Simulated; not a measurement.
# Geometry relaxation of Ta₅Ga₃ (part 1 of 3)

System: Ta₅Ga₃ (P6₃/mcm, 16 atoms in the cell).
Method: DFT PBE, scalar-relativistic, plane waves, PAW, no spin polarisation.

The structure derives from an entry of the Crystallography Open Database. It belongs to a series of runs on one base structure; here: structure reported for this formula (P6_3/mcm, No. 193). Figures and captions count atoms from 1; the log counts them from 0 in places.

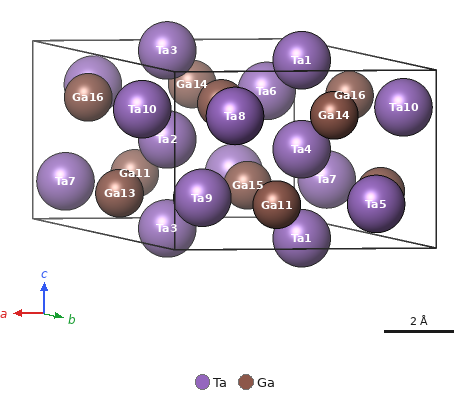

Fig. 1: The input geometry (spheres-only view of the cell of the calculation, seen at an oblique angle; atoms are numbered from 1 in the order of the input).

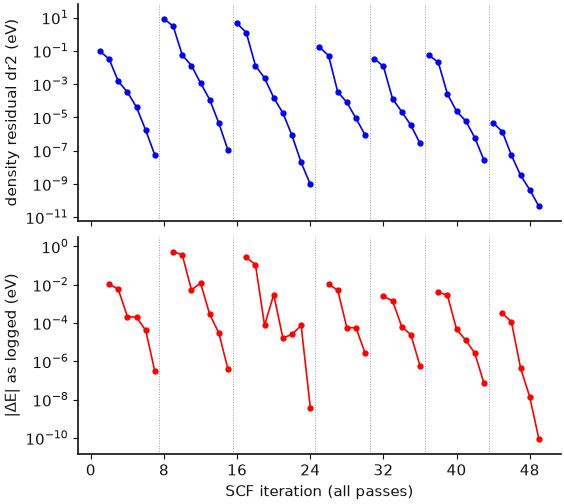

Fig. 2: Convergence of the self-consistent field: density residual dr2 and size of the energy change against the SCF iteration. The dotted lines part the SCF passes of the relaxation: geometry steps, rejected trials and re-solves on a re-selected basis. The 7 passes take 6 to 9 iterations each, 49 in all.

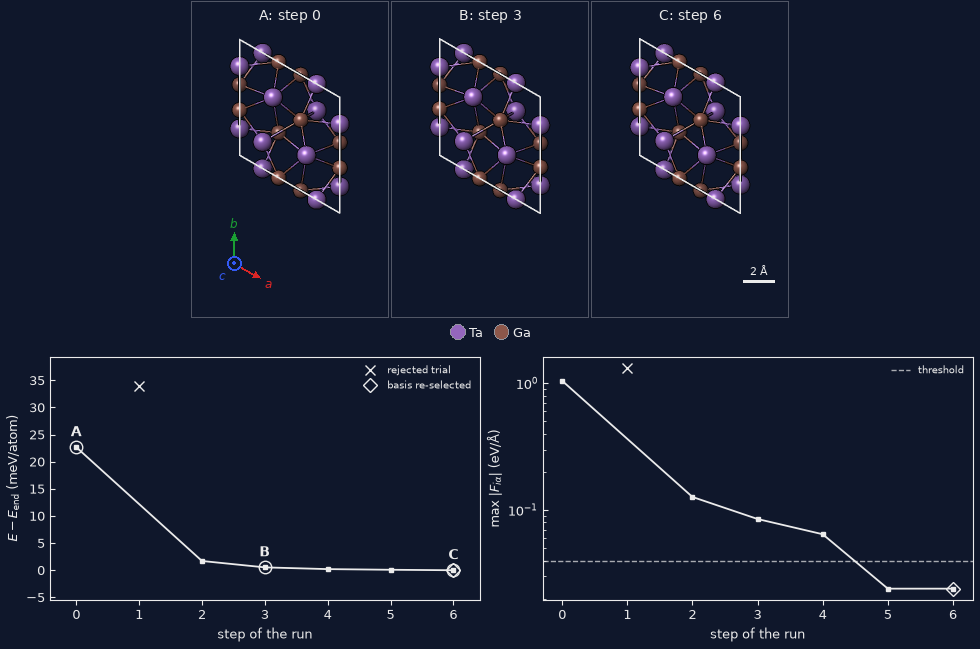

Fig. 3: Frames of the relaxation (ball-and-stick view of the cell of the calculation, along the c axis) above the curves, on which the letters mark them (the first geometry is step 0 here and step 1 in the log).

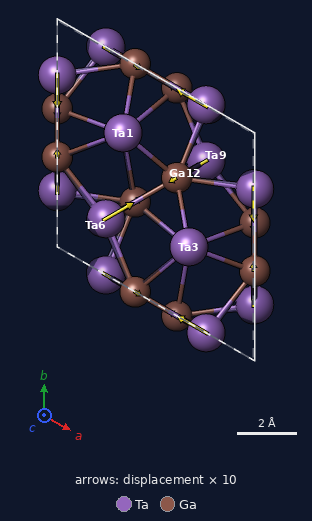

Fig. 4: Start (faint) and end (solid) with the displacements (without the part carried along by the change of the cell) as yellow arrows, magnified 10 times (ball-and-stick view of the cell of the calculation, along the c axis). Over 5 geometry steps the energy falls by 22.6 meV per atom. The largest force component goes from 1 to 0.024 eV/Å. Pressure: 2.94 GPa at the start and 0.10 GPa at the end. The line search rejected the trial step at point 1 (counted from 0) and went back. The largest moves relative to the cell, 0.13 Å, are those of Ta5, Ta6, Ta7, Ta8, Ta9 and Ta10. By element the largest moves are Ta 0.13 Å, Ga 0.03 Å. The drawn cell changes as follows: a = b 7.681 → 7.730 Å (+0.6 %), c 5.280 → 5.279 Å (0.0 %); the volume changes by +1.3 %. Among the contacts that change: Ta10–Ga16 2.919 → 2.776 Å, Ta10–Ga12 2.608 → 2.668 Å, Ta10–Ga13 2.912 → 2.876 Å. Among the angles that change: Ga13–Ta5–Ga15 168.2° → 163.6°, Ga14–Ta5–Ga14 130.1° → 133.1°, Ga11–Ta5–Ga13 95.9° → 98.2°. The space group stays P6_3/mcm (No. 193). A last SCF at the same geometry on a re-selected plane-wave basis shifts the energy by −0.1 meV per atom. (Atoms are counted from 1 in the order of the input.)

The input that produced these results follows, with the program's output.

Input
```yaml
crystal:
  lattice:
    - [7.6809995122, 0.0, 0.0]
    - [-3.8404997561, 6.651940704, 0.0]
    - [0.0, 0.0, 5.28]
  atoms:
    - { symbol: Ta, position: [0.3333333333, 0.6666666667, 0.0] }
    - { symbol: Ta, position: [0.6666666667, 0.3333333333, 0.5] }
    - { symbol: Ta, position: [0.6666666667, 0.3333333333, 0.0] }
    - { symbol: Ta, position: [0.3333333333, 0.6666666667, 0.5] }
    - { symbol: Ta, position: [0.23, 0.0, 0.25] }
    - { symbol: Ta, position: [0.23, 0.23, 0.75] }
    - { symbol: Ta, position: [0.0, 0.23, 0.25] }
    - { symbol: Ta, position: [0.77, 0.0, 0.75] }
    - { symbol: Ta, position: [0.77, 0.77, 0.25] }
    - { symbol: Ta, position: [0.0, 0.77, 0.75] }
    - { symbol: Ga, position: [0.61, 0.0, 0.25] }
    - { symbol: Ga, position: [0.61, 0.61, 0.75] }
    - { symbol: Ga, position: [0.0, 0.61, 0.25] }
    - { symbol: Ga, position: [0.39, 0.0, 0.75] }
    - { symbol: Ga, position: [0.39, 0.39, 0.25] }
    - { symbol: Ga, position: [0.0, 0.39, 0.75] }
basis:
  ecutwfc: 420
kpoints:
  mp_grid: { grid: [3, 3, 4] }
hamiltonian:
  xc: pbe
scf:
  occupations: { method: gaussian, width: 0.1 }
  lower_state_search: "off"
output:
  forces: true
  stress: true
  eigenvalues: true
relax:
  adjacent_minimum: "off"
  f_tol: 0.04
  max_steps: 70
  cell: { stress_tol: 0.4 }
```

Launched with:
```bash
dft run input.yaml --threads 1 --pin off --max-ram 2560MiB --backend cpu --events-out ev --progress --plain --runs-dir out
```

The program's output
```
Engine: dft, aarch64-unknown-linux-gnu
Pseudopotentials: kind: paw
Pseudopotential: Ta, paw, valence charge 13, recommended cutoff 420 eV (normal), Ta.paw
Pseudopotential: Ga, paw, valence charge 13, recommended cutoff 420 eV (normal), Ga.paw
Functional definition: PBE
  parameter kappa = 0.804
  parameter beta = 0.06672455060314922
  exchange = pbe_x(kappa = kappa, mu = beta*pi^2/3)
  correlation = pbe_c(beta = beta)
Crystal: 16 atoms, lattice volume = 269.774 Å³
Basis set: ecut = 420 eV, 5279 PW (Γ), exchange–correlation on 108×108×72 points (8 copies of the dense FFT grid, shifted against one another)
Bands: 125, of which v1, the nominal top of the filled ones, is band 104 counted from 1 (103 counted from 0)
Symmetry: 24 space group operations
Space group: P63/mcm (ITA 193), of the structure as read, at distance tolerance 6.5e-5 Å
k-points: 9 of 36
Non-local potential: Ta, projectors of the file, l = 0: 3, l = 1: 2, l = 2: 2, l = 3: 1
Non-local potential: Ga, projectors of the file, l = 0: 2, l = 1: 2, l = 2: 3, l = 3: 1
PAW form: soft (Blöchl's): semilocal exchange-correlation on the pseudo side does not see the compensation charge
PAW one-centre angular grid: Ta, 590 points (default); XC on 64 Gauss nodes
PAW one-centre angular grid: Ga, 590 points (default); XC on 64 Gauss nodes
Initial density: superposition of atomic densities (neutral atoms: chi_scale 0, normalization atom), corrected by the library's trained network
Initial wavefunctions: pseudopotential atomic-orbital guess
Functional: x = pbe(κ = 0.804, μ = 0.2195149727645171), c = pbe(β = 0.06672455060314922)
SCF iter   1: F=—  HF=-122023.003167 eV  |F-HF|=—  |Δ(HF+E_count)|=         —  Δρ=6.13e-3  dr2=9.42e-2  ethr=1.77e-3  ⟨swp⟩=5.4  Hψ=4301  notcnv=0  defer=2
preconditioner: auto → Kerker (q_TF=auto, 2.613 Å⁻¹)  [metal: Δε(μ)=0.074 eV  Ē_g=10.471 eV  σ=0.100 eV  W_gap=0.38  n_scr=82 (ndim 8)  ℏωp=25.6 eV  f_vac=0.000  D(μ)=14.08/eV (n_scr^D=148)]
SCF iter   2: F=—  HF=-122022.992151 eV  |F-HF|=—  |Δ(HF+E_count)|=   1.10e-2  Δρ=3.60e-3  dr2=3.19e-2  ethr=4.53e-5  ⟨swp⟩=1.0  Hψ=1296  notcnv=0  defer=2
SCF iter   3: F=—  HF=-122022.986456 eV  |F-HF|=—  |Δ(HF+E_count)|=   5.70e-3  Δρ=6.19e-4  dr2=1.47e-3  ethr=1.53e-5  ⟨swp⟩=2.0  Hψ=1253  notcnv=0  defer=2
SCF iter   4: F=—  HF=-122022.986240 eV  |F-HF|=—  |Δ(HF+E_count)|=   2.15e-4  Δρ=3.59e-4  dr2=3.32e-4  ethr=7.08e-7  ⟨swp⟩=2.0  Hψ=1584  notcnv=0  defer=2
SCF iter   5: F=—  HF=-122022.986043 eV  |F-HF|=—  |Δ(HF+E_count)|=   1.98e-4  Δρ=1.18e-4  dr2=4.03e-5  ethr=1.60e-7  ⟨swp⟩=2.0  Hψ=1579  notcnv=0  defer=2
SCF iter   6: F=—  HF=-122022.986001 eV  |F-HF|=—  |Δ(HF+E_count)|=   4.11e-5  Δρ=2.27e-5  dr2=1.67e-6  ethr=1.94e-8  ⟨swp⟩=2.0  Hψ=1590  notcnv=0  defer=2
SCF iter   7: F=-122022.986001 eV  HF=-122022.986001 eV  |F-HF|=1.32e-8  |Δ(HF+E_count)|=   2.95e-7  Δρ=4.66e-6  dr2=5.41e-8  ethr=4.81e-11  ⟨swp⟩=8.4  Hψ=5293  notcnv=0
SCF 1 converged in 7 iterations: F = -122022.986001 eV  dr2 = 5.41e-8
  greatest PAW one-centre occupation: 0.999 electrons in one spin orbital (limit 2), on the Ta atom at site 3 (counted from 0), in its partial waves of l = 0
relax step   1: F+E_penalty+E_count = -122022.98600111 eV  Δ(F+E_penalty+E_count) = +0.000e0 eV  max|allowed force component| = 1.044e0 eV/Å  Δτ_max = 0.0000 Å  P = +2.940 GPa  Ω = 269.774 Å³  (7 SCF iters, dr2 threshold 1.00e-7 eV, accepted)
Crystal: 16 atoms, lattice volume = 278.074 Å³
Basis set: ecut = 420 eV, 5399 PW (Γ), exchange–correlation on 108×108×72 points (8 copies of the dense FFT grid, shifted against one another)
Initial density: handed on by an earlier stage of this run
Initial wavefunctions: those handed on with the density
SCF iter   1: F=—  HF=-122023.709356 eV  |F-HF|=—  |Δ(HF+E_count)|=         —  Δρ=2.30e-2  dr2=8.29e0  ethr=3.10e-3  ⟨swp⟩=9.4  Hψ=4862  notcnv=0
preconditioner: auto → Kerker (q_TF=auto, 2.599 Å⁻¹)  [metal: Δε(μ)=0.026 eV  Ē_g=10.476 eV  σ=0.100 eV  W_gap=0.15  n_scr=82 (ndim 8)  ℏωp=25.2 eV  f_vac=0.000  D(μ)=17.69/eV (n_scr^D=166)]
SCF iter   2: F=—  HF=-122023.179641 eV  |F-HF|=—  |Δ(HF+E_count)|=   5.30e-1  Δρ=1.35e-2  dr2=3.08e0  ethr=3.10e-3  ⟨swp⟩=1.0  Hψ=1296  notcnv=0
SCF iter   3: F=—  HF=-122022.823052 eV  |F-HF|=—  |Δ(HF+E_count)|=   3.57e-1  Δρ=2.93e-3  dr2=5.52e-2  ethr=1.48e-3  ⟨swp⟩=2.6  Hψ=1314  notcnv=0  defer=26
SCF iter   4: F=—  HF=-122022.817713 eV  |F-HF|=—  |Δ(HF+E_count)|=   5.34e-3  Δρ=2.34e-3  dr2=1.31e-2  ethr=2.65e-5  ⟨swp⟩=2.3  Hψ=1838  notcnv=0  defer=93
SCF iter   5: F=—  HF=-122022.805642 eV  |F-HF|=—  |Δ(HF+E_count)|=   1.21e-2  Δρ=5.18e-4  dr2=1.15e-3  ethr=6.29e-6  ⟨swp⟩=2.0  Hψ=1610  notcnv=0  defer=93
SCF iter   6: F=—  HF=-122022.805358 eV  |F-HF|=—  |Δ(HF+E_count)|=   2.84e-4  Δρ=1.78e-4  dr2=1.17e-4  ethr=5.51e-7  ⟨swp⟩=2.0  Hψ=1319  notcnv=0  defer=95
SCF iter   7: F=—  HF=-122022.805328 eV  |F-HF|=—  |Δ(HF+E_count)|=   2.96e-5  Δρ=3.71e-5  dr2=4.44e-6  ethr=5.61e-8  ⟨swp⟩=2.0  Hψ=1612  notcnv=0  defer=95
SCF iter   8: F=-122022.805328 eV  HF=-122022.805328 eV  |F-HF|=1.08e-8  |Δ(HF+E_count)|=   3.81e-7  Δρ=6.96e-6  dr2=1.04e-7  ethr=7.69e-10  ⟨swp⟩=11.8  Hψ=4933  notcnv=0
SCF 2 converged in 8 iterations: F = -122022.805328 eV  dr2 = 1.04e-7
relax step   2: F+E_penalty+E_count = -122022.80532773 eV  Δ(F+E_penalty+E_count) = +1.807e-1 eV  max|allowed force component| = 1.330e0 eV/Å  Δτ_max = 0.1836 Å  P = -1.727 GPa  Ω = 278.074 Å³  energy of the carried Pulay correction = -3.170e-3 eV  (8 SCF iters, dr2 threshold 1.60e-6 eV, rejected (line search))
Crystal: 16 atoms, lattice volume = 274.808 Å³
Basis set: ecut = 420 eV, 5387 PW (Γ), exchange–correlation on 108×108×72 points (8 copies of the dense FFT grid, shifted against one another)
iter 1 solved again at ethr=2.01e-3 eV; its pass at ethr=3.10e-3 eV (dr2=4.19e0 eV) is discarded
SCF iter   1: F=—  HF=-122023.700264 eV  |F-HF|=—  |Δ(HF+E_count)|=         —  Δρ=1.59e-2  dr2=4.43e0  ethr=2.01e-3  ⟨swp⟩=1.2  Hψ=5342  notcnv=0
preconditioner: auto → Kerker (q_TF=auto, 2.605 Å⁻¹)  [metal: Δε(μ)=0.004 eV  Ē_g=10.288 eV  σ=0.100 eV  W_gap=0.02  n_scr=82 (ndim 8)  ℏωp=25.3 eV  f_vac=0.000  D(μ)=18.55/eV (n_scr^D=202)]
SCF iter   2: F=—  HF=-122023.437651 eV  |F-HF|=—  |Δ(HF+E_count)|=   2.63e-1  Δρ=8.37e-3  dr2=1.24e0  ethr=2.01e-3  ⟨swp⟩=1.0  Hψ=1125  notcnv=0
SCF iter   3: F=—  HF=-122023.324592 eV  |F-HF|=—  |Δ(HF+E_count)|=   1.13e-1  Δρ=1.50e-3  dr2=1.29e-2  ethr=5.97e-4  ⟨swp⟩=2.7  Hψ=1423  notcnv=0  defer=10
SCF iter   4: F=—  HF=-122023.324517 eV  |F-HF|=—  |Δ(HF+E_count)|=   7.53e-5  Δρ=1.16e-3  dr2=2.32e-3  ethr=6.18e-6  ⟨swp⟩=2.0  Hψ=1781  notcnv=0  defer=11
SCF iter   5: F=—  HF=-122023.321465 eV  |F-HF|=—  |Δ(HF+E_count)|=   3.05e-3  Δρ=2.33e-4  dr2=1.52e-4  ethr=1.11e-6  ⟨swp⟩=2.0  Hψ=1638  notcnv=0  defer=11
SCF iter   6: F=—  HF=-122023.321448 eV  |F-HF|=—  |Δ(HF+E_count)|=   1.65e-5  Δρ=7.19e-5  dr2=1.84e-5  ethr=7.32e-8  ⟨swp⟩=2.0  Hψ=1204  notcnv=0  defer=11
SCF iter   7: F=—  HF=-122023.321474 eV  |F-HF|=—  |Δ(HF+E_count)|=   2.53e-5  Δρ=1.64e-5  dr2=8.18e-7  ethr=8.87e-9  ⟨swp⟩=2.4  Hψ=1571  notcnv=0  defer=11
SCF iter   8: F=—  HF=-122023.321399 eV  |F-HF|=—  |Δ(HF+E_count)|=   7.43e-5  Δρ=2.54e-6  dr2=1.94e-8  ethr=3.93e-10  ⟨swp⟩=2.0  Hψ=1268  notcnv=0  defer=11
SCF iter   9: F=-122023.321399 eV  HF=-122023.321399 eV  |F-HF|=3.64e-10  |Δ(HF+E_count)|=   3.81e-9  Δρ=5.47e-7  dr2=9.66e-10  ethr=4.92e-12  ⟨swp⟩=9.4  Hψ=4699  notcnv=0
SCF 3 converged in 9 iterations: F = -122023.321399 eV  dr2 = 9.66e-10
relax step   3: F+E_penalty+E_count = -122023.32139932 eV  Δ(F+E_penalty+E_count) = -3.354e-1 eV  max|allowed force component| = 1.268e-1 eV/Å  Δτ_max = 0.0706 Å  P = -1.240 GPa  Ω = 274.808 Å³  energy of the carried Pulay correction = -1.934e-3 eV  (9 SCF iters, accepted)
Crystal: 16 atoms, lattice volume = 272.892 Å³
Basis set: ecut = 420 eV, 5339 PW (Γ), exchange–correlation on 108×108×72 points (8 copies of the dense FFT grid, shifted against one another)
iter 1 solved again at ethr=8.09e-5 eV; its pass at ethr=3.10e-3 eV (dr2=1.68e-1 eV) is discarded
```

Timing: the PBE cell relaxation behind this (16 atoms in its input) took 2.9 min of wall time on one thread of Arm Neoverse V1, with a peak memory of 0.66 GiB. The host was shared with other jobs. The program was a development build.
